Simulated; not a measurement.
# Nd(fmdH)3 (C3H9N6Nd) (quartet): a spread of methods and bases

Aim: run Nd(fmdH)3 (C3H9N6Nd) (quartet) under a spread of inputs, and see what each costs and gives.

Method: the settings change from run to run; program: unnamed code, Gaussian basis.

**1. The relaxed structure**

The structure was relaxed beforehand with PBE-D4/def2-SVP. Nd takes a core potential in def2 sets; no spin-orbit term is included.

19 atoms, charge 0, spin multiplicity 4.

Atoms are counted from 1 here; the program's logs count them from 0.

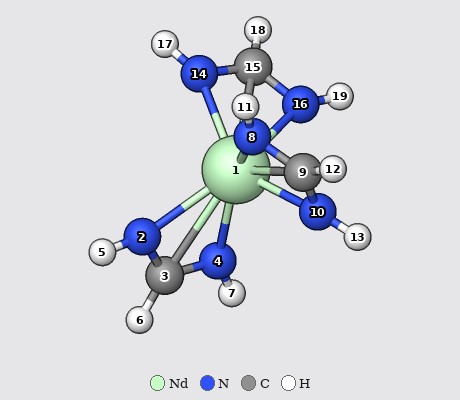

The structure; neodymium light green, nitrogen blue, carbon grey, hydrogen white; atoms are numbered from 1 in the order of the file.

**2. HSE06/def2-mTZVP**

Set apart from the defaults: atoms shaken by 0.08 Å.

The input, in.yaml:

```yaml
crystal:
  periodic: [false, false, false]
  atoms:
    - {symbol: Nd, position_ang: [-0.237183, -0.044141, 0.094198]}
    - {symbol: N, position_ang: [0.739442, -0.266708, 2.460540]}
    - {symbol: C, position_ang: [2.017893, 0.018421, 2.028274]}
    - {symbol: N, position_ang: [2.407518, 0.257374, 0.746842]}
    - {symbol: H, position_ang: [0.708689, -0.430581, 3.263741]}
    - {symbol: H, position_ang: [2.865552, 0.227133, 2.793943]}
    - {symbol: H, position_ang: [3.228604, 0.487882, 0.591093]}
    - {symbol: N, position_ang: [-2.274066, 0.736358, 0.374208]}
    - {symbol: C, position_ang: [-2.025118, 1.995953, 0.007985]}
    - {symbol: N, position_ang: [-0.625183, 2.285870, -0.145229]}
    - {symbol: H, position_ang: [-3.383680, 0.647209, 0.472436]}
    - {symbol: H, position_ang: [-2.771099, 2.817531, -0.147537]}
    - {symbol: H, position_ang: [-0.565006, 3.201756, -0.656820]}
    - {symbol: N, position_ang: [-0.428510, -2.314043, -0.774291]}
    - {symbol: C, position_ang: [-0.026037, -1.952230, -2.003189]}
    - {symbol: N, position_ang: [0.296403, -0.505483, -2.412895]}
    - {symbol: H, position_ang: [-0.450578, -3.317198, -0.787695]}
    - {symbol: H, position_ang: [0.104810, -2.753004, -2.712912]}
    - {symbol: H, position_ang: [0.581717, -0.448866, -3.214332]}
basis:
  gaussian: {orbitals: def2-mTZVP}
magnetization: {spin_polarized: true, initial_magnetization: 3}
hamiltonian: {xc: {name: HSE06}}
scf: {omitted_lower_state_checks: [starts]}
```

Command:

```bash
$ dft run in.yaml --threads 4 --pin off --events-out ev --progress --plain --max-ram 6963MiB
```

Standard output:

```text
Functional definition: HSE06
  name "HSE06"
  cite "Heyd, Scuseria & Ernzerhof, J. Chem. Phys. 118, 8207 (2003) doi:10.1063/1.1564060"
  cite "Krukau, Vydrov, Izmaylov & Scuseria, J. Chem. Phys. 125, 224106 (2006) doi:10.1063/1.2404663"
  cite "Heyd & Scuseria, J. Chem. Phys. 120, 7274 (2004) doi:10.1063/1.1668634"
  cite "Ernzerhof & Perdew, J. Chem. Phys. 109, 3313 (1998) doi:10.1063/1.476928"
  cite "Perdew, Burke & Ernzerhof, Phys. Rev. Lett. 77, 3865 (1996) doi:10.1103/PhysRevLett.77.3865"
  parent pbe
  parameter a = 0.25
  parameter omega = 0.11/bohr
  # The whole range is PBE's own exchange, as in plane waves. The composition of these papers is wPBEh.
  exchange = pbe_x - a*pbe_x_sr(omega) + a*exact_x_sr(omega)
  correlation = pbe_c
these checks for a lower state are left out or cut short: starts
2580 factors; their error is unknown
210 factors; integrals over basis functions are off by at most 2.6e-7 eV
mean field evaluation 1: about -27299.4049 eV, gradient 1.8e2 eV
mean field evaluation 2: about -22512.9896 eV, gradient 1.5e3 eV
mean field evaluation 4: about -24180.7902 eV, gradient 1.2e3 eV
mean field evaluation 8: about -27458.2045 eV, gradient 8.0e0 eV
mean field evaluation 16: about -27459.6459 eV, gradient 2.0e-1 eV
mean field evaluation 32: about -27459.6663 eV, gradient 3.6e-5 eV
mean field -27459.66632443 eV, -1009.1241245923 hartree, gradient 1.9e-6 eV, S^2 3.754109; 0 other end points of the search recorded, 0 dependent functions left out
reference -27459.66640203 eV, -1009.1241274443 hartree; 52, 49 occupied and 215, 218 virtual orbitals, 2580 factors
Total energy: -27459.66640203 eV, -1009.1241274443 hartree
Checks for a lower state left out: starts
```

Wall time 64 s (4 threads of AMD EPYC 9R45, shared host); peak memory 3 GiB.

⟨S²⟩ 3.754.

**3. PBE0/def2-mTZVPP**

Options: restricted open-shell orbitals.

The input, in.yaml:

```yaml
crystal:
  periodic: [false, false, false]
  atoms:
    - {symbol: Nd, position_ang: [-0.059263, -0.055082, 0.064017]}
    - {symbol: N, position_ang: [0.801744, -0.404823, 2.348841]}
    - {symbol: C, position_ang: [2.030388, -0.009627, 2.012224]}
    - {symbol: N, position_ang: [2.298717, 0.232800, 0.730240]}
    - {symbol: H, position_ang: [0.674664, -0.537619, 3.354325]}
    - {symbol: H, position_ang: [2.820654, 0.122440, 2.795054]}
    - {symbol: H, position_ang: [3.257774, 0.542292, 0.560751]}
    - {symbol: N, position_ang: [-2.348370, 0.800131, 0.400940]}
    - {symbol: C, position_ang: [-2.013925, 2.026491, -0.003496]}
    - {symbol: N, position_ang: [-0.730233, 2.300402, -0.230076]}
    - {symbol: H, position_ang: [-3.355103, 0.667314, 0.517756]}
    - {symbol: H, position_ang: [-2.799524, 2.809980, -0.156604]}
    - {symbol: H, position_ang: [-0.563094, 3.256664, -0.549901]}
    - {symbol: N, position_ang: [-0.402698, -2.340991, -0.796934]}
    - {symbol: C, position_ang: [-0.002540, -2.004211, -2.023943]}
    - {symbol: N, position_ang: [0.232636, -0.721075, -2.293044]}
    - {symbol: H, position_ang: [-0.528792, -3.347019, -0.667887]}
    - {symbol: H, position_ang: [0.139379, -2.787410, -2.812034]}
    - {symbol: H, position_ang: [0.547565, -0.550666, -3.250229]}
basis:
  gaussian: {orbitals: def2-mTZVPP}
magnetization: {spin_polarized: false, initial_magnetization: 3}
hamiltonian: {xc: {name: PBE0}}
scf: {omitted_lower_state_checks: [starts]}
```

Launched as before.

Standard output, cut to the lines that bear on the results:

```text
Functional definition: PBE0
  name "PBE0"
  cite "Adamo & Barone, J. Chem. Phys. 110, 6158 (1999) doi:10.1063/1.478522"
  cite "Perdew, Burke & Ernzerhof, Phys. Rev. Lett. 77, 3865 (1996) doi:10.1103/PhysRevLett.77.3865"
  parent pbe
[...]
2802 factors; their error is unknown
[...]
mean field -27466.37823746 eV, -1009.3707828468 hartree, gradient 8.0e-6 eV, S^2 3.750000; 0 other end points of the search recorded, 0 dependent functions left out
reference -27466.37829125 eV, -1009.3707848237 hartree; 52, 49 occupied and 263, 266 virtual orbitals, 2802 factors
Total energy: -27466.37829125 eV, -1009.3707848237 hartree
Checks for a lower state left out: starts
```

Run time: 1.7 min. Hardware: 4 threads of AMD EPYC 9R45, shared host; peak memory 3.4 GiB.

**4. wB97X-V/def2-mTZVP**

Options: coordinates scaled by 1.05, density fitting with def2-universal-jkfit.

The input, in.yaml:

```yaml
crystal:
  periodic: [false, false, false]
  atoms:
    - {symbol: Nd, position_ang: [-0.062226, -0.057836, 0.067218]}
    - {symbol: N, position_ang: [0.841831, -0.425065, 2.466284]}
    - {symbol: C, position_ang: [2.131908, -0.010109, 2.112835]}
    - {symbol: N, position_ang: [2.413653, 0.244440, 0.766752]}
    - {symbol: H, position_ang: [0.708397, -0.564500, 3.522041]}
    - {symbol: H, position_ang: [2.961687, 0.128562, 2.934807]}
    - {symbol: H, position_ang: [3.420662, 0.569406, 0.588789]}
    - {symbol: N, position_ang: [-2.465788, 0.840137, 0.420987]}
    - {symbol: C, position_ang: [-2.114622, 2.127816, -0.003671]}
    - {symbol: N, position_ang: [-0.766744, 2.415423, -0.241580]}
    - {symbol: H, position_ang: [-3.522858, 0.700679, 0.543644]}
    - {symbol: H, position_ang: [-2.939501, 2.950479, -0.164434]}
    - {symbol: H, position_ang: [-0.591248, 3.419497, -0.577396]}
    - {symbol: N, position_ang: [-0.422833, -2.458041, -0.836780]}
    - {symbol: C, position_ang: [-0.002667, -2.104421, -2.125140]}
    - {symbol: N, position_ang: [0.244268, -0.757129, -2.407696]}
    - {symbol: H, position_ang: [-0.555231, -3.514370, -0.701282]}
    - {symbol: H, position_ang: [0.146348, -2.926781, -2.952635]}
    - {symbol: H, position_ang: [0.574943, -0.578199, -3.412740]}
basis:
  gaussian: {orbitals: def2-mTZVP, fitting: {mean_field: def2-universal-jkfit}}
magnetization: {spin_polarized: true, initial_magnetization: 3}
hamiltonian: {xc: {name: wB97X-V}}
scf: {omitted_lower_state_checks: [starts]}
output: {forces: true}
```

Launched as before.

Standard output, cut to the lines that bear on the results:

```text
Functional definition: wB97X-V
  name "wB97X-V"
  cite "Mardirossian & Head-Gordon, Phys. Chem. Chem. Phys. 16, 9904 (2014) doi:10.1039/C3CP54374A"
  cite "Becke, J. Chem. Phys. 107, 8554 (1997) doi:10.1063/1.475007"
  cite "Vydrov & Van Voorhis, J. Chem. Phys. 133, 244103 (2010) doi:10.1063/1.3521275"
[...]
      + integral(e_c_pw_opposite_spin*poly(b97_u_opposite, cos0, cos1)) + vv10(b, c)
[...]
1287 factors; integrals over basis functions are off by at most 7.1e1 eV
1287 factors; integrals over basis functions are off by at most 8.6e-7 eV
[...]
mean field -27473.39678505 eV, -1009.6287097136 hartree, gradient 6.3e-9 eV, S^2 3.753454; 0 other end points of the search recorded, 0 dependent functions left out
[...]
reference -27473.39678142 eV, -1009.6287095801 hartree; 52, 49 occupied and 215, 218 virtual orbitals, 1287 factors
Total energy: -27473.39678142 eV, -1009.6287095801 hartree
[...]
Atom 10 at    -3.522858     0.700679     0.543644 Å, force     2.243996     0.477133    -0.324814 eV/Å
Atom 11 at    -2.939501     2.950479    -0.164434 Å, force     1.500919    -1.500386     0.301586 eV/Å
Atom 12 at    -0.591248     3.419497    -0.577396 Å, force    -0.569344    -2.128970     0.717506 eV/Å
Atom 13 at    -0.422833    -2.458041    -0.836780 Å, force     0.959202    -0.106189    -2.702759 eV/Å
Atom 14 at    -0.002667    -2.104421    -2.125140 Å, force    -0.096287     0.723114     0.706030 eV/Å
Atom 15 at     0.244268    -0.757129    -2.407696 Å, force    -0.209602    -2.865243    -0.175682 eV/Å
Atom 16 at    -0.555231    -3.514370    -0.701282 Å, force     0.344760     2.241231    -0.470779 eV/Å
Atom 17 at     0.146348    -2.926781    -2.952635 Å, force    -0.279649     1.497543     1.509633 eV/Å
Atom 18 at     0.574943    -0.578199    -3.412740 Å, force    -0.708219    -0.580061     2.126959 eV/Å
Dipole moment:     0.052912     0.046184    -0.056718 e Å
Checks for a lower state left out: starts
```

It took 6.7 min on 4 threads of AMD EPYC 9R45, shared host; peak memory 3.2 GiB.

Largest force 2.884 eV/Å, dipole 0.43 D, ⟨S²⟩ 3.753.

**5. The runs in one table**

```csv
level,charge,multiplicity,geometry,functions,energy (eV),time
HSE06/def2-mTZVP,0,4,shaken,267,-27459.666,64 s
PBE0/def2-mTZVPP,0,4,relaxed,315,-27466.378,1.7 min
wB97X-V/def2-mTZVP,0,4,scaled,267,-27473.397,6.7 min
```

**6. Outcome**

| quantity | value |
| --- | --- |
| runs | 3 |
| quickest | HSE06/def2-mTZVP, 64 s |
| slowest | wB97X-V/def2-mTZVP, 6.7 min |

What this shows: The runs differ in state or geometry as well as level, so their energies can't be set against each other. Run time spans a factor of 6, from HSE06/def2-mTZVP to wB97X-V/def2-mTZVP. The jobs differ in tasks and options as well as level.
